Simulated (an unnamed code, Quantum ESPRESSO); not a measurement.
## RbCdF3 (Pm-3m): modes at Γ and the response to a field

Which modes does RbCdF3 (Pm-3m) have at the zone centre?

Main program and level: Quantum ESPRESSO 7.5; DFT LDA, scalar-relativistic, plane waves, GBRV ultrasoft pseudopotentials.

### Step 1. The structure

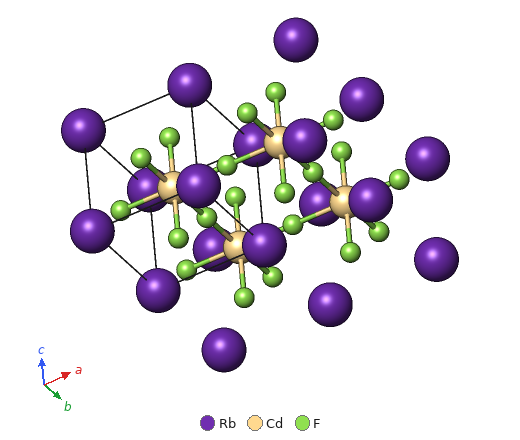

The starting structure, seen from a free direction (rubidium purple, cadmium orange, fluorine green). 2×2×1 cells are drawn. Some periodic images of atoms are drawn too.

As a file:

```cif
data_structure
_symmetry_space_group_name_H-M 'P 1'
_symmetry_Int_Tables_number 1
_cell_length_a 4.4250
_cell_length_b 4.4250
_cell_length_c 4.4250
_cell_angle_alpha 90.000
_cell_angle_beta 90.000
_cell_angle_gamma 90.000
_cell_volume 86.64
loop_
_atom_site_label
_atom_site_type_symbol
_atom_site_fract_x
_atom_site_fract_y
_atom_site_fract_z
_atom_site_occupancy
Rb1 Rb 0.00000 0.00000 0.00000 1
Cd2 Cd 0.50000 0.50000 0.50000 1
F3 F 0.00000 0.50000 0.50000 1
F4 F 0.50000 0.00000 0.50000 1
F5 F 0.50000 0.50000 0.00000 1
```

### Step 2. A first look

A cheap run with smearing and empty bands tells whether the crystal has a gap, which decides between fixed occupations and smearing later on.

The input, probe.in:

```
 &control
    calculation='scf',
    prefix='x',
    outdir='./tmp',
    pseudo_dir='./pseudo',
    tprnfor=.true.,
    tstress=.true.,
    verbosity='high',
 /
 &system
    ibrav=0,
    nat=5,
    ntyp=3,
    ecutwfc=45.0,
    ecutrho=270.0,
    occupations='smearing',
    smearing='gaussian',
    degauss=0.01,
 /
 &electrons
    conv_thr=1.0d-07,
    mixing_beta=0.7,
    electron_maxstep=100,
 /
ATOMIC_SPECIES
 Rb     85.4678  Rb.upf
 Cd    112.4140  Cd.upf
 F      18.9984  F.upf
CELL_PARAMETERS angstrom
     4.424980730    0.000000000    0.000000000
     0.000000000    4.424980730    0.000000000
     0.000000000    0.000000000    4.424980730
ATOMIC_POSITIONS crystal
 Rb     0.000000000   0.000000000   0.000000000
 Cd     0.500000000   0.500000000   0.500000000
 F      0.000000000   0.500000000   0.500000000
 F      0.500000000   0.000000000   0.500000000
 F      0.500000000   0.500000000   0.000000000
K_POINTS automatic
 4 4 4 0 0 0
```

The run is started by

```bash
$ OMP_NUM_THREADS=1 mpirun -n 4 pw.x -nk 4 -in probe.in > probe.out
```

The runs that follow: relaxation; self-consistent run for the response; zone-centre response; zone-centre analysis; sum rules set otherwise (asr crystal); sum rules set otherwise (asr no); the LO-TO splitting (1 0 0); the same in the unnamed code; the two compared: QE GBRV and the unnamed code, PseudoDojo. Settings of the main run: cutoff 45 Ry, 4×4×4 k-mesh, fixed occupations, response threshold 1.00e-18, field response on, q point (0, 0, 0).

Before running: what should come out for the highest optical zone-centre mode?

At the LDA level the optical modes of RbCdF3 (Pm-3m) at the zone centre (no LO-TO term) run from 56 to 456 cm⁻¹. Along the directions run, the highest mode that the macroscopic field moves lies at 506 cm⁻¹. Lattice motion raises the mean dielectric constant from 2.526 to 19.81.

| Quantity | Value |
| --- | --- |
| volume per atom | 16.3 Å³ |
| gap on the k-mesh | 2.86 eV |
| highest optical zone-centre mode (no LO-TO term) | 456.4 cm⁻¹ |
| lowest optical zone-centre mode | 56.3 cm⁻¹ |
| highest mode moved by the LO-TO term | 505.9 cm⁻¹ |
| mean high-frequency dielectric constant | 2.53 |
| largest Born charge in size (third of the trace) | 2.34 e |
| mean static dielectric constant | 19.8 |
| imaginary optical modes at the zone centre (no q mesh in this session) | none |
| largest difference from the unnamed code, PseudoDojo | 9.82 cm⁻¹ |

Of the 12 optical modes, 9 are infrared active alone and 3 are silent. QE GBRV and the unnamed code, PseudoDojo differ by 6.5 cm⁻¹ in the root mean square and by 9.8 cm⁻¹ at most, 2.2 % of the highest mode compared (acoustic modes at Γ left out); the two use different potentials, and the cell was not relaxed for the second set. These are harmonic frequencies at zero temperature: anharmonic shifts and linewidths and thermal expansion are left out. The LDA runs differ in the fit of the correlation energy, Perdew-Zunger in some and Perdew-Wang in others. The structure comes from a database and need not be the phase that is stable at ambient conditions.

Wall times in the study that this comes from, which may hold more runs than are used here (LDA, RbCdF3, 5 atoms, k-mesh 4×4×4), on shared hosts:

| program | run | cutoff | hardware | runs | wall time |
| --- | --- | --- | --- | --- | --- |
| unnamed code | DFPT phonons | 1387.8 eV | 4 threads of Intel Xeon Platinum 8488C (Sapphire Rapids) | 1 | 63 s |

Each time is that of one step. Some steps read the files of earlier runs, which need not all be listed here.

[Host names and launcher messages were left out of these logs when they were recorded.]

[Logs are printed without paths, hosts, clocks, repeated set-up lines and the standing remarks that a program may print on its own settings, such as how far it seeks lower states.]

[Hosts, paths, dates, database ids (printed as entryN), source tags and the programs' standing remarks are cut or masked in the printed files.]
